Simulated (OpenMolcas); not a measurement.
# A workflow on C4H12Ge (SMILES CC(C)C[GeH3]), part 4 of 4

OpenMolcas 26.06. The steps go on from the part before.

## Step 6: An energy scan at MC-PDFT[tPBE](2,2)/ANO-RCC-VDZ (DKH2, RICD fitting) (run 5)

Input file step5.input:

```
* C4H12Ge MC-PDFT
>>> COPY $CurrDir/step2.RasOrb $Project.RasOrb
>>> ForEach K in (1, 2, 3, 4, 5, 6, 7, 8, 9)

&GATEWAY
 COORD = $CurrDir/point$K.xyz
 BASIS = ANO-RCC-VDZ
 GROUP = NoSym
 RICD

&SEWARD

&RASSCF
 FILEORB = $Project.RasOrb
 SPIN = 1
 NACTEL = 2 0 0
 INACTIVE = 33
 RAS2 = 2
 ORBLISTING = Nothing
 ORBAPPEAR = Compact

&MCPDFT
 KSDFT = T:PBE
>>> EndDo
```

Started as:

```console
$ export MOLCAS_MEM=1860
$ pymolcas step5.input > step5.log
```

What it wrote:

```text
--- Start Module: gateway ---

                                              &GATEWAY

                       available to each process: 1.9 GB of memory, 1 thread

++    Symmetry information:
      ---------------------

                    Character Table for C1

                             E
                    a        1  x, y, xy, Rz, z, xz, Ry, yz, Rx, I
--

++    Basis set information:
      ----------------------

      Basis set label: C.ANO-RCC...3S2P.

      Electronic valence basis set:
      ------------------
      Associated Effective Charge   6.000000 au
      Associated Actual Charge      6.000000 au
      Nuclear Model: Point charge

      Shell  nPrim  nBasis  Cartesian Spherical Contaminant
         s      14       3        X
         p       9       2        X

      Basis set label: GE.ANO-RCC...5S4P1D.

      Electronic valence basis set:
      ------------------
      Associated Effective Charge  32.000000 au
      Associated Actual Charge     32.000000 au
      Nuclear Model: Point charge

      Shell  nPrim  nBasis  Cartesian Spherical Contaminant
         s      20       5        X
         p      17       4        X
         d      11       1                 X

      Basis set label: H.ANO-RCC...2S.

      Electronic valence basis set:
      ------------------
      Associated Effective Charge   1.000000 au
      Associated Actual Charge      1.000000 au
      Nuclear Model: Point charge

      Shell  nPrim  nBasis  Cartesian Spherical Contaminant
         s       8       2        X
--

++    Molecular structure info:
      -------------------------

                    ************************************************
                    **** Cartesian Coordinates / bohr, angstrom ****
                    ************************************************

     Center  Label                x              y              z                     x              y              z
        1      C1              -2.104947       0.205561       2.115195             -1.113890       0.108778       1.119313
        2      C2               0.551592      -0.057773       1.045345              0.291890      -0.030572       0.553173
        3      C3               1.845903      -2.395005       2.116045              0.976810      -1.267382       1.119763
[... 13 lines of this table left out ...]
       17      H17              0.348295       5.278965      -2.257008              0.184310       2.793508      -1.194357

                    *************************************************
                    **** InterNuclear Distances / bohr, angstrom ****
                    *************************************************

     Atom centers         bohr        angstrom
    6 H6        1 C1      1.859491        0.984000
    7 H7        1 C1      2.064907        1.092702
   11 H11       3 C3      2.065296        1.092908
[... 67 lines of this table left out ...]
    6 H6        5 GE5     5.620377        2.974175
--

            Nuclear Potential Energy            358.02230929 au

--- Stop Module: gateway /rc=_RC_ALL_IS_WELL_ ---
--- Module gateway spent 2 seconds ---

--- Start Module: seward ---

                                              &SEWARD

                       available to each process: 1.9 GB of memory, 1 thread

               SEWARD will generate:
                  Multipole Moment integrals up to order  2
                  Kinetic Energy integrals
                  Nuclear Attraction integrals (point charge)
                  One-Electron Hamiltonian integrals
                  Velocity integrals
                  Relativistic Douglas-Kroll-Hess integrals:
                    - Parametrization         : EXP
                    - DKH order of Hamiltonian: 2
                    - DKH order of Properties : 0
                         - multipole moment operators
                         - electric potential operators
                         - contact operators
                  Orbital angular momentum around ( -0.3598   1.4023  -1.6362 )
                  Velocity quadrupole around ( -0.3598   1.4023  -1.6362 )
                  Atomic mean-field integrals
                  RI decomposed two-electron repulsion integrals stored Cholesky style
                   - acCD auxiliary basis
                   - CD Threshold:   1.00E-04

                   Integrals are discarded if absolute value <: 1.00E-14
                   Integral cutoff threshold is set to       <: 1.00E-16

            Nuclear Potential Energy            358.02230929 au

      Basis set specifications :
      Symmetry species         a
      Basis functions           82

--- Stop Module: seward /rc=_RC_ALL_IS_WELL_ ---
--- Module seward spent 3 seconds ---

--- Start Module: rasscf ---

                                              &RASSCF

                       available to each process: 1.9 GB of memory, 1 thread

      Header of the ONEINT file:
      --------------------------

      OrdInt status: non-squared

      Cartesian coordinates in angstrom:
      -----------------------------------------------------
      No.  Label        X            Y            Z
      -----------------------------------------------------
       1   C1        -1.11389000   0.10877800   1.11931300
       2   C2         0.29189000  -0.03057200   0.55317300
       3   C3         0.97681000  -1.26738200   1.11976300
[... 13 lines of this table left out ...]
      17   H17        0.18431000   2.79350800  -1.19435700
      -----------------------------------------------------
      Nuclear repulsion energy =  358.02230929

++    Wave function specifications:
      -----------------------------

[... 75 lines left out ...]
      Convergence after  9 iterations
[... 12 lines left out ...]
      conf/sym  11     Coeff  Weight
[... 14 lines left out ...]
      RASSCF energy for state  1                  -2255.47708137
[... 47 lines left out ...]
      Dipole Moment (debye):
[... 125 lines left out ...]
      Wave function energy weight                0.00
[... 218 lines left out ...]
      Nuclear repulsion energy =  357.60759245
[... 90 lines left out ...]
      printout of CI-coefficients larger than  0.05 for root  1
[... 9 lines left out ...]
      *                                                    Final results                                                     *
[... 19 lines left out ...]
::    RASSCF root number  1 Total energy:  -2255.48808549
[... 104 lines left out ...]
      Spin density orbitals for root   1 are written to the SPDORB.1 file
[... 117 lines left out ...]
      Total MCPDFT energy for state   1                                 -2257.87173046
[... 236 lines left out ...]
      Convergence after  9 iterations
[... 12 lines left out ...]
      conf/sym  11     Coeff  Weight
[... 14 lines left out ...]
      RASSCF energy for state  1                  -2255.48408899
[... 47 lines left out ...]
      Dipole Moment (debye):
[... 125 lines left out ...]
      Wave function energy weight                0.00
[... 218 lines left out ...]
      Nuclear repulsion energy =  356.78907885
[... 90 lines left out ...]
      printout of CI-coefficients larger than  0.05 for root  1
[... 9 lines left out ...]
      *                                                    Final results                                                     *
[... 19 lines left out ...]
::    RASSCF root number  1 Total energy:  -2255.46475735
[... 104 lines left out ...]
      Spin density orbitals for root   1 are written to the SPDORB.1 file
[... 117 lines left out ...]
      Total MCPDFT energy for state   1                                 -2257.84675312
[... 236 lines left out ...]
      Convergence after 10 iterations
[... 12 lines left out ...]
      conf/sym  11     Coeff  Weight
[... 14 lines left out ...]
      RASSCF energy for state  1                  -2255.43128536
[... 47 lines left out ...]
      Dipole Moment (debye):
[... 125 lines left out ...]
      Wave function energy weight                0.00
[... 218 lines left out ...]
      Nuclear repulsion energy =  355.70197816
[... 90 lines left out ...]
      printout of CI-coefficients larger than  0.05 for root  1
[... 9 lines left out ...]
      *                                                    Final results                                                     *
[... 19 lines left out ...]
::    RASSCF root number  1 Total energy:  -2255.39253608
[... 104 lines left out ...]
      Spin density orbitals for root   1 are written to the SPDORB.1 file
[... 117 lines left out ...]
      Total MCPDFT energy for state   1                                 -2257.76782002
[... 236 lines left out ...]
      Convergence after  9 iterations
[... 12 lines left out ...]
      conf/sym  11     Coeff  Weight
[... 14 lines left out ...]
      RASSCF energy for state  1                  -2255.35885502
[... 47 lines left out ...]
      Dipole Moment (debye):
[... 125 lines left out ...]
      Wave function energy weight                0.00
[... 218 lines left out ...]
      Nuclear repulsion energy =  354.30249510
[... 90 lines left out ...]
      printout of CI-coefficients larger than  0.05 for root  1
[... 9 lines left out ...]
      *                                                    Final results                                                     *
[... 19 lines left out ...]
::    RASSCF root number  1 Total energy:  -2255.33587055
[... 104 lines left out ...]
      Spin density orbitals for root   1 are written to the SPDORB.1 file
[... 117 lines left out ...]
      Total MCPDFT energy for state   1                                 -2257.69770530
[... 236 lines left out ...]
      Convergence after  9 iterations
[... 12 lines left out ...]
      conf/sym  11     Coeff  Weight
[... 14 lines left out ...]
      RASSCF energy for state  1                  -2255.32757291
[... 47 lines left out ...]
      Dipole Moment (debye):
[... 42 lines left out ...]
      -------------------------------------------------------------------------------------
      NBO located      0.999 non-bonded electrons on atom C1
      NBO located      1.000 non-bonded electrons on atom C2
      NBO located      0.999 non-bonded electrons on atom C3
      NBO located      1.000 non-bonded electrons on atom C4
      NBO located      0.917 non-bonded electrons on atom C4
      NBO located      1.007 non-bonded electrons on atom GE5
      NBO located      0.997 non-bonded electrons on atom GE5
      NBO located      1.002 non-bonded electrons on atom GE5
      NBO located      1.002 non-bonded electrons on atom GE5
      NBO located      1.002 non-bonded electrons on atom GE5
      NBO located      0.998 non-bonded electrons on atom GE5
      NBO located      0.998 non-bonded electrons on atom GE5
      NBO located      0.999 non-bonded electrons on atom GE5
      NBO located      1.000 non-bonded electrons on atom GE5
      NBO located      1.000 non-bonded electrons on atom GE5
      NBO located      1.000 non-bonded electrons on atom GE5
      NBO located      1.000 non-bonded electrons on atom GE5
      NBO located      1.000 non-bonded electrons on atom GE5
      NBO located      1.000 non-bonded electrons on atom GE5
      The remaining   19.302 electrons are to be considered as diffuse
--

--

      Average orbitals are written to the RASORB file
      Natural orbitals for root   1 are written to the RASORB.1 file
      Spin density orbitals for root   1 are written to the SPDORB.1 file

--- Stop Module: rasscf /rc=_RC_ALL_IS_WELL_ ---
--- Module rasscf spent 3 seconds ---

--- Start Module: mcpdft ---

                                              &MCPDFT

                       available to each process: 1.9 GB of memory, 1 thread

 ###############################################################################
 ###    WARNING: Deprecation warning: KSDF should be replaced                ###
 ###    with FUNC keyword                                                    ###
 ###############################################################################

++    Wave function specifications:
      -----------------------------

      Number of closed shell electrons          66
      Number of electrons in active shells       2
      Max number of holes in RAS1 space          0
      Max nr of electrons in RAS3 space          0
      Number of inactive orbitals               33
      Number of active orbitals                  2
      Number of secondary orbitals              47
      Spin quantum number                      0.0
      State symmetry                             1
      Number of CSFs                             3
      Number of RASSCF root(s) available         1
--

++    Orbital specifications:
      -----------------------

      Symmetry species                           1
                                                 a
      Frozen orbitals                            0
      Inactive orbitals                         33
      Active orbitals                            2
      RAS1 orbitals                              0
      RAS2 orbitals                              2
      RAS3 orbitals                              0
      Secondary orbitals                        47
      Deleted orbitals                           0
      Number of basis functions                 82
--

++    MCPDFT specifications:
      ----------------------

      Cholesky decomposition                     On
      Type of calculation                        MC-PDFT
      On-Top Functional                          T:PBE
      Exchange scaling factor                    1.00
      Correlation scaling factor                 1.00
      Wave function energy weight                0.00
--

      Numerical integration parameters
      --------------------------------
      Radial quadrature type:                         MHL
      Size of radial grid:                            75
      Lebedev angular grid:                           29
      Angular grid pruned with the crowding factor:  3.00E+00
                                 and fading factor:  6.00E+00
      Screening threshold for integral computation:   1.00E-11
      Radial quadrature accuracy:                     1.00E-25
      Maximum batch size:                             128
      AO values are stored on disk

++    DFT functional specifications:
      ------------------------------
      Using Libxc version: 6.2.2
      Please cite the following reference:
      S. Lehtola, C. Steigemann, M. J.T. Oliveira, and M. A.L. Marques.,  SoftwareX 7, 1–5 (2018) doi:10.1016/j.softx.2017.11.002

      * Perdew, Burke & Ernzerhof
        - J. P. Perdew, K. Burke, and M. Ernzerhof.,  Phys. Rev. Lett. 77, 3865 (1996) doi:10.1103/PhysRevLett.77.3865
        - J. P. Perdew, K. Burke, and M. Ernzerhof.,  Phys. Rev. Lett. 78, 1396 (1997) doi:10.1103/PhysRevLett.78.1396
      * Perdew, Burke & Ernzerhof
        - J. P. Perdew, K. Burke, and M. Ernzerhof.,  Phys. Rev. Lett. 77, 3865 (1996) doi:10.1103/PhysRevLett.77.3865
        - J. P. Perdew, K. Burke, and M. Ernzerhof.,  Phys. Rev. Lett. 78, 1396 (1997) doi:10.1103/PhysRevLett.78.1396
--
   File JOBOLD not found -- use JOBIPH.
      The MO-coefficients are taken from the file:
      JOBIPH
 Reference MC-SCF energies taken from JOBIPH

++    MC-PDFT RESULTS, STATE 0001
      ---------------------------

      MCSCF reference energy                                            -2255.32757291

      Integrated total density:                                                 68.000
      Integrated alpha density before functional transformation:                34.000
      Integrated  beta density before functional transformation:                34.000
      Integrated alpha density  after functional transformation:                34.959
      Integrated  beta density  after functional transformation:                33.041
      Integrated alpha tau     before functional transformation:                 0.000
      Integrated  beta tau     before functional transformation:                 0.000
      Integrated alpha tau      after functional transformation:                 0.000
      Integrated  beta tau      after functional transformation:                 0.000
      NOTE:
      Densities after transformation are intermediate quantities
      and should not be interpreted as real spin densities

      Exchange energy scaling factor                                          1.000000
      Correlation energy scaling factor                                       1.000000

      Integrated alpha exchange energy                                      -51.992879
      Integrated beta  exchange energy                                      -51.232047
      Integrated  correlation   energy                                       -2.655771

      Nuclear Repulsion energy                                            353.16380566
      CASSCF contribution energy                                        -2151.80459240
      On-top energy                                                      -105.88069653

      Total MCPDFT energy for state   1                                 -2257.68528893
--

::    MCPDFT root number  1 Total energy:  -2257.68528893

--- Stop Module: mcpdft /rc=_RC_ALL_IS_WELL_ ---
--- Module mcpdft spent 3 seconds ---

>>> END FOREACH

.##################.
.# Happy landing! #.
.##################.

    Timing: Wall=98.35 User=88.55 System=8.87
```

Run time: 99 s. Hardware: 1 thread of Intel Xeon Platinum 8488C (Sapphire Rapids), shared host; peak memory 0.24 GiB.

The scan, from its lowest point:

| H6–C1 (Å) | energy (kJ/mol) |
| --- | --- |
| 0.984 | 28.2 |
| 1.093 | 0.0 |
| 1.202 | 11.7 |
| 1.366 | 65.6 |
| 1.585 | 159.9 |
| 1.858 | 272.8 |
| 2.186 | 377.5 |
| 2.623 | 456.9 |
| 3.279 | 489.5 |

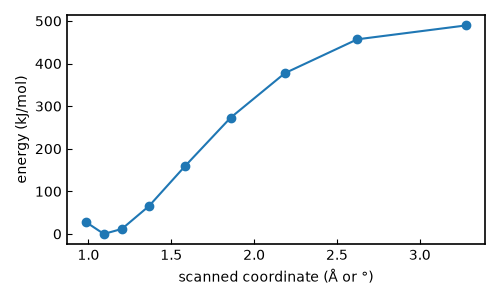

Energy along the scan.

## Step 7: Outcome

What follows sums up all 4 parts.

| quantity | value |
| --- | --- |
| run 1, HF/ANO-RCC-MB: total energy | -2255.31118 Eh |
| run 1, HF/ANO-RCC-MB: dipole moment | 0.67 D |
| run 1, HF/ANO-RCC-MB: HOMO energy | -12.24 eV |
| run 1, HF/ANO-RCC-MB: LUMO energy | 7.41 eV |
| run 1, HF/ANO-RCC-MB: HOMO–LUMO gap | 19.65 eV |
| run 2, CASSCF(2,2)/ANO-RCC-VDZ: total energy | -2255.48808 Eh |
| run 2, CASSCF(2,2)/ANO-RCC-VDZ: dipole moment (CASSCF density) | 0.88 D |
| run 3, CASPT2(2,2)/ANO-RCC-VDZ: lowest energy of the scan | -2255.90789 Eh |
| run 4, SC-NEVPT2(2,2)/ANO-RCC-VDZ: lowest energy of the scan | -2255.90756 Eh |
| run 5, MC-PDFT[tPBE](2,2)/ANO-RCC-VDZ: lowest energy of the scan | -2257.87173 Eh |

Mulliken charges (run 2, CASSCF(2,2)/ANO-RCC-VDZ) run from -0.57 on C4 to +0.61 on Ge5.
